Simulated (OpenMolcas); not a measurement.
**Run report: Pa⁴⁺, multiconfigurational calculation**

Pa⁴⁺, among 6 point charges of −0.5 e at 2.74 Å, trigonal prism (D3h), axial distortion 0.88, whose field is part of the energies. Computed at this level: state-averaged CASSCF, active space 1 electron in the shell 5f, basis ANO-RCC-VDZP, DKH2 scalar Hamiltonian, spin-orbit coupling by RASSI with atomic mean-field integrals (OpenMolcas).

**Results in brief**

- outcome: converged
- energy of the lowest spin-free term: −27177.74762 hartree
- energy of the lowest spin-orbit level: −27177.76367 hartree
- largest spread among components of a term: 0.0 cm⁻¹
- hardware: 1 thread of Arm Neoverse V1, 24 GiB of memory available, shared host
- wall time: 4.3 s

**Notes**

To bear in mind: point charges have no covalency.

**Input file**
```
&GATEWAY
Coord
1

Pa 0.0 0.0 0.0
Basis=ANO-RCC-VDZP
Group=NoSym
NoMove
AngMom=0.0 0.0 0.0
AMFI
XField
6 Angstrom 0
1.875938 0.000000 1.997112 -0.500000
-0.937969 1.624610 1.997112 -0.500000
-0.937969 -1.624610 1.997112 -0.500000
1.875938 0.000000 -1.997112 -0.500000
-0.937969 1.624610 -1.997112 -0.500000
-0.937969 -1.624610 -1.997112 -0.500000
&SEWARD
&RASSCF
FileOrb=start.orb
Symmetry=1
Spin=2
nActEl=1 0 0
Inactive=43
Ras2=7
CIRoot=7 7 1
SDav=7
CIMx=300
Iter=120 100
PrWF=0.3
OrbListing=Nothing
MaxOrb=0
>>> COPY $Project.JobIph JOB001
&RASSI
NrOfJobIphs=1 7
1 2 3 4 5 6 7
IphNames
JOB001
EJob
SpinOrbit
DIPRint=1.0
SOCoupling=1000.0
Subsets=2
Property=9
'ANGMOM' 1 'ANGMOM' 2 'ANGMOM' 3 'MLTPL  1' 1 'MLTPL  1' 2 'MLTPL  1' 3
'AMFI' 1 'AMFI' 2 'AMFI' 3
SOProperty=3
'ANGMOM' 1 'ANGMOM' 2 'ANGMOM' 3
```

The file start.orb holds starting orbitals from an earlier step. A driver script formed the levels outside the program, from RASSI's spin-orbit matrix and the active-space energies, averaged over the components of each term or state.

Command:
```bash
OMP_NUM_THREADS=1 MOLCAS_MEM=2252 MOLCAS_PROJECT=a pymolcas a.inp > a.log  # once for each step of the input, in one work folder
```

**Log (extracts)**
```
--- SEWARD ---
Basis set label: PA.ANO-RCC...8S7P5D3F1G.

      Electronic valence basis set:
      ------------------
      Associated Effective Charge  91.000000 au
      Associated Actual Charge     91.000000 au
      Nuclear Model: Point charge

      Shell  nPrim  nBasis  Cartesian Spherical Contaminant
         s      27       8        X
         p      24       7        X
         d      18       5                 X
         f      14       3                 X
         g       6       1                 X
                  Relativistic Douglas-Kroll-Hess integrals:
                    - DKH order of Hamiltonian: 2
                    - DKH order of Properties : 0
                  Atomic mean-field integrals
--- RASSCF ---
Wave function specifications:
      -----------------------------

      Number of closed shell electrons          86
      Number of electrons in active shells       1
      Max number of holes in RAS1 space          0
      Max nr of electrons in RAS3 space          0
      Number of inactive orbitals               43
      Number of active orbitals                  7
      Number of secondary orbitals              34
      Spin quantum number                      0.5
      State symmetry                             1
Orbital specifications:
      -----------------------

      Symmetry species                           1
                                                 a
      Frozen orbitals                            0
      Inactive orbitals                         43
      Active orbitals                            7
      RAS1 orbitals                              0
      RAS2 orbitals                              7
      RAS3 orbitals                              0
      Secondary orbitals                        34
      Deleted orbitals                           0
      Number of basis functions                 84
      Number of CSFs                             7
      Number of root(s) required                 7
      Iter CI   SX   CI       RASSCF       Energy    max ROT     max BLB   max BLB  Level Ln srch  Step   QN
          iter iter root      energy       change     param      element    value   shift minimum  type update
 Nr of preliminary CI iterations:   1
      Total energies have been shifted. Add               -27000.00 au
        1   1    7    0  -177.65209904    0.00E+00  -1.35E-01*  43  55 1  2.24E-01*  0.36   0.00    SX    NO
        2   1    6    0  -177.74032781   -8.82E-02*  9.23E-03   35  64 1  5.07E-02*  0.46   0.00    SX    NO
        3   1    6    0  -177.74385979   -3.53E-03*  3.88E-03   43  55 1  1.59E-02*  0.45   0.00    SX    NO
        4   1    5    0  -177.74410713   -2.47E-04*  1.12E-03   43  55 1  4.58E-03*  0.46   0.00    SX    NO
        5   1    5    0  -177.74413039   -2.33E-05*  4.81E-04   43  55 1  1.63E-03*  0.46   1.43    LS   YES
        6   1    5    0  -177.74413270   -2.31E-06*  3.60E-04   38  67 1 -6.15E-04*  0.46   1.00    QN   YES
        7   1    4    0  -177.74413333   -6.29E-07*  1.92E-04   41  48 1  8.14E-05   0.46   0.97    QN   YES
        8   1    4    0  -177.74413337   -3.62E-08*  2.03E-04   41  48 1  3.87E-05   0.46   1.74    QN   YES
        9   1    3    0  -177.74413338   -1.01E-08*  2.68E-05   43  47 1 -5.70E-06   0.46   1.06    QN   YES
       10   1    3    0  -177.74413338   -3.06E-10   1.31E-05   43  47 1 -3.26E-06   0.46   1.26    QN   YES
      Convergence after 10 iterations
       11   1    3    0  -177.74413338   -2.91E-11   1.31E-05   41  63 1 -8.79E-07   0.46   1.26    QN   YES
      Natural orbitals and occupation numbers for root  1
      sym 1:   1.000000   0.000000   0.000000   0.000000   0.000000  -0.000000   0.000000
      Natural orbitals and occupation numbers for root  2
      sym 1:   1.000000  -0.000000   0.000000   0.000000  -0.000000   0.000000  -0.000000
      Natural orbitals and occupation numbers for root  3
      sym 1:   0.000000   1.000000  -0.000000   0.000000  -0.000000   0.000000  -0.000000
::    RASSCF root number  1 Total energy: -27177.74761706
::    RASSCF root number  2 Total energy: -27177.74758063
::    RASSCF root number  3 Total energy: -27177.74357626
::    RASSCF root number  4 Total energy: -27177.74357626
::    RASSCF root number  5 Total energy: -27177.74221699
::    RASSCF root number  6 Total energy: -27177.74221699
::    RASSCF root number  7 Total energy: -27177.74214944
--- RASSI ---
SPIN-FREE ENERGIES:
  (Shifted by EMIN (a.u.) =     -27177.7476170639)

 SF State       Relative EMIN(au)   Rel lowest level(eV)    D:o, cm**(-1)      L_eff

     1             0.0000000000        0.0000000000              0.0000         3.0
     2             0.0000364325        0.0009913797              7.9960         3.0
     3             0.0040407992        0.1099557491            886.8529         3.0
     4             0.0040407992        0.1099557491            886.8529         3.0
     5             0.0054000761        0.1469435572           1185.1797         3.0
     6             0.0054000761        0.1469435572           1185.1797         3.0
     7             0.0054676204        0.1487815307           1200.0040         3.0
     Dipole printing threshold changed to   1.00000000E+00

++ Dipole transition strengths (spin-free states):
   -----------------------------------------------
     for osc. strength at least  1.00000000E+00

  ( Max oscillator strength is only    6.3021519766100851E-008 )
--
Eigenvalues of complex Hamiltonian:
   -----------------------------------
  (Shifted by EMIN (a.u.) =     -27177.7476170639)

 SO State       Relative EMIN(au)   Rel lowest level(eV)    D:o, cm**(-1)     J-value

     1            -0.0160534866        0.0000000000              0.0000         1.2
     2            -0.0160534866        0.0000000000              0.0000         1.2
     3            -0.0122769876        0.1027637734            828.8457         2.1
     4            -0.0122769876        0.1027637734            828.8457         2.1
     5            -0.0112992341        0.1293698023           1043.4378         2.5
     6            -0.0112992341        0.1293698023           1043.4378         2.5
     7             0.0124433244        0.7754377310           6254.3271         1.4
     8             0.0124433244        0.7754377310           6254.3271         1.4
     9             0.0160314763        0.8730763179           7041.8354         2.6
    10             0.0160314763        0.8730763179           7041.8354         2.6
    11             0.0175646323        0.9147956184           7378.3243         3.2
    12             0.0175646323        0.9147956184           7378.3243         3.2
    13             0.0179760791        0.9259916563           7468.6264         3.5
    14             0.0179760791        0.9259916563           7468.6264         3.5
Weights of the five most important spin-orbit-free states for each spin-orbit state.

 SO State  Total energy (au)           Spin-free states, spin, and weights
 -------------------------------------------------------------------------------------------------------
    1        -0.016053       1 0.5  0.4437    2 0.5  0.4426    4 0.5  0.0568    3 0.5  0.0568    7 0.5  0.0000
    2        -0.016053       1 0.5  0.4437    2 0.5  0.4426    4 0.5  0.0568    3 0.5  0.0568    7 0.5  0.0000
    3        -0.012277       3 0.5  0.3664    4 0.5  0.3664    5 0.5  0.1336    6 0.5  0.1336    7 0.5  0.0000
    4        -0.012277       3 0.5  0.3664    4 0.5  0.3664    5 0.5  0.1336    6 0.5  0.1336    7 0.5  0.0000
    5        -0.011299       7 0.5  0.4273    6 0.5  0.2864    5 0.5  0.2864    3 0.5  0.0000    4 0.5  0.0000
    6        -0.011299       7 0.5  0.4273    6 0.5  0.2864    5 0.5  0.2864    3 0.5  0.0000    4 0.5  0.0000
    7         0.012443       1 0.5  0.5001    2 0.5  0.4999    3 0.5  0.0000    4 0.5  0.0000    5 0.5  0.0000
    8         0.012443       1 0.5  0.5001    2 0.5  0.4999    3 0.5  0.0000    4 0.5  0.0000    5 0.5  0.0000
    9         0.016031       4 0.5  0.4432    3 0.5  0.4432    2 0.5  0.0575    1 0.5  0.0562    7 0.5  0.0000
   10         0.016031       4 0.5  0.4432    3 0.5  0.4432    2 0.5  0.0575    1 0.5  0.0562    7 0.5  0.0000
   11         0.017565       5 0.5  0.3664    6 0.5  0.3664    3 0.5  0.1336    4 0.5  0.1336    7 0.5  0.0000
   12         0.017565       5 0.5  0.3664    6 0.5  0.3664    3 0.5  0.1336    4 0.5  0.1336    7 0.5  0.0000
```

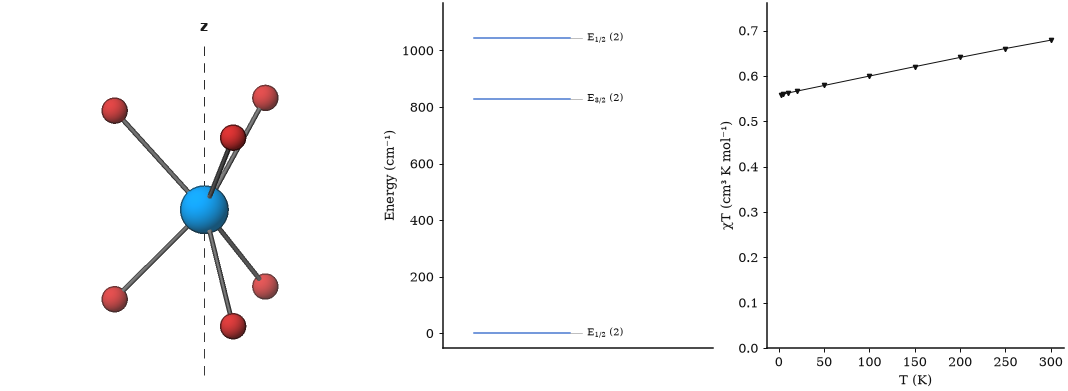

**Figure 1.** Pa⁴⁺ (5f) among 6 point charges of −0.5 e at 2.74 Å, arranged as: trigonal prism (D3h), axial distortion 0.88, with its levels and susceptibility. Labels give the representation in O, Td, D4 or D3 as the site allows (double group for half-integer spin) where it could be assigned and, in brackets, the degeneracy; spin-free states, where drawn, share the zero of the spin-orbit levels. Powder susceptibility by Van Vleck's formula. The ground level is E₁/₂, a Kramers doublet, 100 % from states of spin multiplicity 2, effective J = 2.50, with |mJ| = 5/2 the largest share (100 %). Its principal g values are 0.00, 0.00 and 4.23, easy-axis. The next level lies at 829 cm⁻¹ (E₃/₂). The lowest J multiplet spreads over 1,040 cm⁻¹. χT is 0.559 cm³ K mol⁻¹ at 2 K and 0.679 at 300 K, an effective moment of 2.33 μB.
